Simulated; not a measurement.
## CaF2 (Fluorite, Fm-3m): ε0 against volume, fitted and tested on a withheld row

System: CaF2 (Fluorite, Fm-3m), 2 F and 1 Ca in the cell. From the study “Phonons of CaF2 (Fluorite, Fm-3m) against volume”.

Method: DFT LDA, scalar-relativistic, plane waves, PAW; PAW set soft_1. Settings shared by all rows: cutoff 420 eV, 8×8×8 k-mesh. The PAW files were made for PBE; the program adapts parts of them to the functional of the run, but their partial waves stay those of PBE, an approximation that was not tested in this session. Only the zone centre was solved, so an instability at another wavevector cannot show here.

Each row is one cell with its response, relaxed at fixed volume as far as symmetry leaves anything free; energies are extrapolated to zero smearing, and E0 is that at rest; shape and atoms are relaxed in each cell where symmetry leaves them free.

Computed values, one withheld:

| volume (Å³/atom) | ε0 |
| --- | --- |
| 11.328 | 5.872 |
| 11.58 | 6.091 |
| 11.831 | 6.336 |
| 12.083 | 6.611 |
| 12.335 | 6.921 |
| 12.461 | ? |
| 12.587 | 7.272 |
| 12.838 | 7.671 |
| 13.09 | 8.126 |
| 13.342 | 8.651 |

Q: What ε0 should the row at volume = 12.461 Å³/atom hold? Fit a suitable law to the other rows.

**Law.** No simple law fixes how ε0 follows the volume; over a few percent its logarithm is smooth, so a cubic in u = ln(V/12.461) is fitted. In symbols, ln ε0 = c0 + c1 u + c2 u² + c3 u³.

**Fit.** Least squares on 9 rows gives c0 = 1.95876, c1 = 2.45035, c2 = 5.99022 and c3 = 10.9702.

| volume (Å³/atom) | ln ε0 | computed | fit | computed − fit |
| --- | --- | --- | --- | --- |
| 11.328 | 1.7702 | 5.872 | 5.8715 | 0.0005 |
| 11.58 | 1.8068 | 6.091 | 6.0920 | -0.0010 |
| 11.831 | 1.8462 | 6.336 | 6.3359 | 0.0001 |
| 12.083 | 1.8887 | 6.611 | 6.6104 | 0.0006 |
| 12.335 | 1.9346 | 6.921 | 6.9203 | 0.0007 |
| 12.587 | 1.9840 | 7.272 | 7.2720 | 0.0000 |
| 12.838 | 2.0374 | 7.671 | 7.6707 | 0.0003 |
| 13.09 | 2.0951 | 8.126 | 8.1276 | -0.0016 |
| 13.342 | 2.1577 | 8.651 | 8.6504 | 0.0006 |

At u = 0 the slope d ln ε0 / d ln V is 2.45, so ε0 rises as the cell expands.

**Prediction.** At volume = 12.461 Å³/atom, the fit gives ln ε0 = 1.9588, so the law predicts 7.0905. The computed value is 7.091, within one unit of its last digit of the prediction. The row lies between fitted rows, so this is an interpolation.

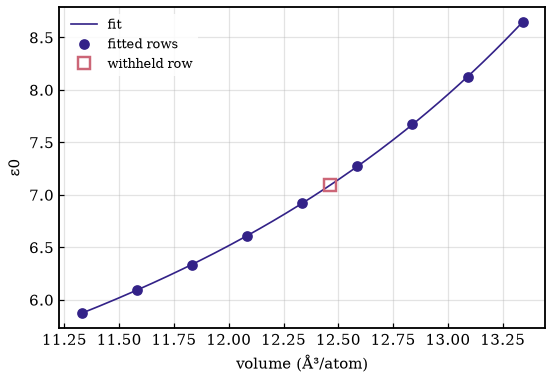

The rows, the fitted law and the withheld row.

Measured cost of this study's runs, whether or not they are used above (LDA, CaF2, 3 atoms, k-mesh 8×8×8, cutoff 420 eV), all on 4 threads of Arm Neoverse V1, shared host:

| run | runs | wall time |
| --- | --- | --- |
| cell relaxation | 2 | 1.1 to 3.4 s each |
| DFPT phonons and Raman tensors | 1 | 66 s |
| SCF | 9 | 0.48 to 0.66 s each |
| DFPT phonons | 9 | 7.1 to 8.8 s each |

[Hosts, paths, dates, database ids (printed as entryN), source tags and the programs' standing remarks are cut or masked in the printed files.]
